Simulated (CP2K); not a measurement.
# CH6Si (methylsilane) at PBE/TZV2P-MOLOPT-PBE-GTH (core potential)

What is the energy change on altering one bond length of CH6Si (methylsilane) at PBE/TZV2P-MOLOPT-PBE-GTH (core potential)? 

The results are computed with CP2K 2026.2.

2 further runs of the same task are left out: 1 that didn't finish, 1 set aside as unsound or not needed.

**Measured values to compare with.**

From NIST CCCBDB, for the gas: dipole moment 0.74 D.

The runs below are set against these values where they give the same quantity.

## (1) Starting point

The species is CH6Si (8 atoms), meant as a singlet with charge 0. SMILES: `C[SiH3]`. Geometry: relaxed at PBE0-D4/def2-TZVP.

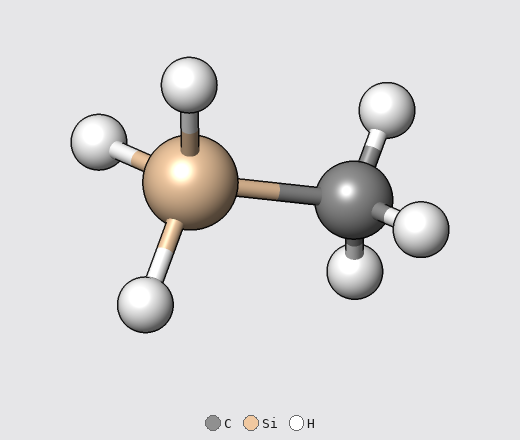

Viewed from a chosen angle; carbon grey, silicon light orange, hydrogen white.

## (2) A single-point energy at PBE/TZV2P-MOLOPT-PBE-GTH (core potential)

Input file job.inp:

```
&global
   project job
   run_type ENERGY
   print_level MEDIUM
&end global

&force_eval
   method QUICKSTEP
   &dft
      basis_set_file_name BASIS_MOLOPT_UZH
      potential_file_name POTENTIAL_UZH
      charge 0
      multiplicity 1
      &qs
         method GPW
         eps_default 1.0E-10
      &end qs
      &mgrid
         cutoff 400
         rel_cutoff 50
         ngrids 4
      &end mgrid
      &poisson
         periodic NONE
         poisson_solver MULTIPOLE
      &end poisson
      &scf
         scf_guess ATOMIC
         eps_scf 1.0E-06
         max_scf 80
         added_mos 10
         &diagonalization
            algorithm STANDARD
         &end diagonalization
         &mixing
            method DIRECT_P_MIXING
            alpha 0.4
         &end mixing
      &end scf
      &xc
         &xc_functional PBE
         &end xc_functional
      &end xc
      &print
         &moments
            periodic F
            reference COM
            max_moment 1
         &end moments
         &mo ON
            energies T
            occupation_numbers T
            ndigits 6
            &each
               qs_scf 0
            &end each
            add_last NUMERIC
         &end mo
         &hirshfeld OFF
         &end hirshfeld
      &end print
   &end dft
   &subsys
      &cell
         abc [angstrom] 9.8 9.9 10.4
         periodic NONE
      &end cell
      &coord
         UNIT bohr
         C     -0.3429853     0.4530429    -1.7769095
         Si     0.3069293    -0.4054407     1.5902045
         H     -2.3441486     0.2126131    -2.2215242
         H      0.7473300    -0.7396766    -3.0609784
         H      0.1636503     2.4202100    -2.1426849
         H     -1.1810032     1.2211788     3.3361036
         H      3.0340687    -0.0756079     2.1918366
         H     -0.3838223    -3.0863196     2.0839522
      &end coord
      &topology
         &center_coordinates
         &end center_coordinates
      &end topology
      &kind C
         basis_set TZV2P-MOLOPT-PBE-GTH-q4
         potential GTH-PBE-q4
      &end kind
      &kind Si
         basis_set TZV2P-MOLOPT-PBE-GTH-q4
         potential GTH-PBE-q4
      &end kind
      &kind H
         basis_set TZV2P-MOLOPT-PBE-GTH-q1
         potential GTH-PBE-q1
      &end kind
   &end subsys
&end force_eval
```

Launch:

```console
$ OMP_NUM_THREADS=1 cp2k.psmp job.inp > job.out
```

Standard output:

```text
CP2K| version string:                                       CP2K version 2026.2
[...]
 GLOBAL| Method name                                                        CP2K
[...]
 GLOBAL| Run type                                                         ENERGY
[...]
 DFT| Spin restricted Kohn-Sham (RKS) calculation                            RKS
 DFT| Multiplicity                                                             1
[...]
 DFT| Charge                                                                   0
[...]
 FUNCTIONAL| PBE:
 QS| Method:                                                                 GPW
[...]
 QS| Density cutoff [a.u.]:                                                200.0
[...]
 QS| Relative density cutoff [a.u.]:                                        25.0
[...]
                             - Atoms:                                          8
[...]
                             - Spherical basis functions:                    142
[...]
 Number of electrons:                                                         14
[...]
     1 P_Mix/Diag. 0.40E+00    0.9     0.80277266       -12.6486462862 -1.26E+01
[...]
    12 DIIS/Diag.  0.73E-06    1.0     0.00000092       -13.1673273268 -1.27E-09
  *** SCF run converged in    12 steps ***
[...]
  Overlap energy of the core charge distribution:               0.00000093505967
  Self energy of the core charge distribution:                -32.02793269167362
  Core Hamiltonian energy:                                      9.34747905425671
  Hartree energy:                                              14.58748124552763
  Exchange-correlation energy:                                 -5.07435586992224
  Total energy:                                               -13.16732732675184
[...]
                     Mulliken Population Analysis
 #  Atom  Element  Kind  Atomic population                           Net charge
       1     C        1          4.045275                             -0.045275
       2     Si       2          3.631616                              0.368384
       3     H        3          1.005245                             -0.005245
       4     H        3          1.005188                             -0.005188
       5     H        3          1.005409                             -0.005409
       6     H        3          1.102622                             -0.102622
       7     H        3          1.102300                             -0.102300
       8     H        3          1.102345                             -0.102345
 # Total charge                             14.000000                  0.000000
[...]
  Dipole moment [Debye]
    X= -0.1581869E+00 Y=  0.2097410E+00 Z= -0.8280931E+00  Total=      0.8687650
 ENERGY| Total FORCE_EVAL ( QS ) energy [hartree]            -13.167327326751838
[...]
```

It took 13 s on 1 thread of Arm Neoverse V2, shared host; peak memory 0.75 GiB.

## (3) The distorted shape at the same level

Input file molecule.xyz:

```xyz
8

C     -0.456629     0.603163    -2.365704
Si     0.162420    -0.214550     0.841500
H     -1.515599     0.475933    -2.600984
H      0.120341    -0.027997    -3.045204
H     -0.188529     1.644143    -2.559264
H     -0.624960     0.646220     1.765390
H      1.605560    -0.040010     1.159870
H     -0.203110    -1.633210     1.102780
```

Input file gas.inp:

```
&GLOBAL
   PROJECT_NAME gas
   RUN_TYPE ENERGY
   PRINT_LEVEL MEDIUM
&END GLOBAL

&FORCE_EVAL
   METHOD Quickstep
   &DFT
      BASIS_SET_FILE_NAME BASIS_MOLOPT_UZH
      POTENTIAL_FILE_NAME POTENTIAL_UZH
      CHARGE 0
      MULTIPLICITY 1
      # Quickstep
      &QS
         METHOD GPW
         EPS_DEFAULT 1.0E-10
      &END QS
      &MGRID
         CUTOFF 400
         REL_CUTOFF 50
         NGRIDS 4
      &END MGRID
      # no periodic images
      &POISSON
         PERIODIC NONE
         POISSON_SOLVER MULTIPOLE
      &END POISSON
      # self-consistent field
      &SCF
         SCF_GUESS ATOMIC
         EPS_SCF 1.0E-06
         MAX_SCF 30
         &OT ON
            MINIMIZER DIIS
            PRECONDITIONER FULL_ALL
         &END OT
         &OUTER_SCF
            EPS_SCF 1.0E-06
            MAX_SCF 5
         &END OUTER_SCF
      &END SCF
      # exchange and correlation
      &XC
         &XC_FUNCTIONAL PBE
         &END XC_FUNCTIONAL
      &END XC
      # extra output
      &PRINT
         &MOMENTS
            PERIODIC F
            REFERENCE COM
            MAX_MOMENT 1
         &END MOMENTS
         &MO_CUBES
            NLUMO 1
            NHOMO -1
            WRITE_CUBE F
         &END MO_CUBES
         &HIRSHFELD OFF
         &END HIRSHFELD
      &END PRINT
   &END DFT
   &SUBSYS
      # box in angstrom
      &CELL
         ABC [angstrom] 10.1 10.3 11.8
         PERIODIC NONE
      &END CELL
      &TOPOLOGY
         COORD_FILE_NAME molecule.xyz
         COORD_FILE_FORMAT XYZ
         &CENTER_COORDINATES
         &END CENTER_COORDINATES
      &END TOPOLOGY
      &KIND C
         BASIS_SET TZV2P-MOLOPT-PBE-GTH-q4
         POTENTIAL GTH-PBE-q4
      &END KIND
      &KIND Si
         BASIS_SET TZV2P-MOLOPT-PBE-GTH-q4
         POTENTIAL GTH-PBE-q4
      &END KIND
      &KIND H
         BASIS_SET TZV2P-MOLOPT-PBE-GTH-q1
         POTENTIAL GTH-PBE-q1
      &END KIND
   &END SUBSYS
&END FORCE_EVAL
```

Launch:

```console
$ OMP_NUM_THREADS=1 cp2k.psmp -i gas.inp > gas.out 2>&1
```

Standard output (excerpt; [...] marks lines left out):

```text
CP2K| version string:                                       CP2K version 2026.2
[...]
 GLOBAL| Method name                                                        CP2K
[...]
 GLOBAL| Run type                                                         ENERGY
[...]
 DFT| Spin restricted Kohn-Sham (RKS) calculation                            RKS
 DFT| Multiplicity                                                             1
[...]
 DFT| Charge                                                                   0
[...]
 FUNCTIONAL| PBE:
 QS| Method:                                                                 GPW
[...]
 QS| Density cutoff [a.u.]:                                                200.0
[...]
 QS| Relative density cutoff [a.u.]:                                        25.0
[...]
                             - Atoms:                                          8
[...]
                             - Spherical basis functions:                    142
[...]
 Number of electrons:                                                         14
[...]
     1 OT DIIS     0.15E+00    1.3     0.09105944       -12.3429358180 -1.23E+01
[...]
    15 OT DIIS     0.15E+00    1.4     0.00000052       -13.0316004058 -1.01E-10
  *** SCF run converged in    15 steps ***
[...]
  Overlap energy of the core charge distribution:               0.00000093419093
  Self energy of the core charge distribution:                -32.02793269167362
  Core Hamiltonian energy:                                      9.01399841408718
  Hartree energy:                                              14.88036621490288
  Exchange-correlation energy:                                 -4.89803327732276
  Total energy:                                               -13.03160040581538
[...]
                     Mulliken Population Analysis
 #  Atom  Element  Kind  Atomic population                           Net charge
       1     C        1          4.148084                             -0.148084
       2     Si       2          3.675581                              0.324419
       3     H        3          0.994276                              0.005724
       4     H        3          0.994335                              0.005665
[...]
  Dipole moment [Debye]
    X=  0.4176405E-01 Y= -0.5376237E-01 Z=  0.1941440E+00  Total=      0.2057341
[...]
 HOMO - LUMO gap [eV] :    1.909237
 ENERGY| Total FORCE_EVAL ( QS ) energy [hartree]            -13.031600405815384
[...]
```

It took 23 s on 1 thread of Arm Neoverse V2, shared host; peak memory 0.9 GiB.

## (4) Outcome

At PBE/TZV2P-MOLOPT-PBE-GTH (core potential):

| quantity | value |
| --- | --- |
| first shape: total energy | -13.16733 Eh |
| first shape: dipole moment | 0.87 D |
| first shape: HOMO energy | -7.89 eV |
| first shape: LUMO energy | -0.04 eV |
| first shape: HOMO–LUMO gap | 7.85 eV |
| distorted shape: total energy | -13.03160 Eh |
| distorted shape: dipole moment | 0.21 D |
| distorted shape: HOMO energy | -5.67 eV |
| distorted shape: LUMO energy | -3.76 eV |
| distorted shape: HOMO–LUMO gap | 1.91 eV |
| energy change with the C1–Si2 bond stretched from 1.871 to 3.367 Å | 3.693 eV |

What this shows: One bond (distorted shape) is far stretched, which a spin-restricted single reference describes badly; a broken-symmetry solution may lie lower. With the C1–Si2 bond stretched from 1.871 to 3.367 Å the energy rises by 3.69 eV (85 kcal/mol). The first shape isn't relaxed at this level, so the change isn't measured from a minimum. A restricted reference can't describe the breaking bond well at this length. The measured dipole moment is 0.74 D (NIST CCCBDB); the computed value is 0.13 D (17 %) too high.
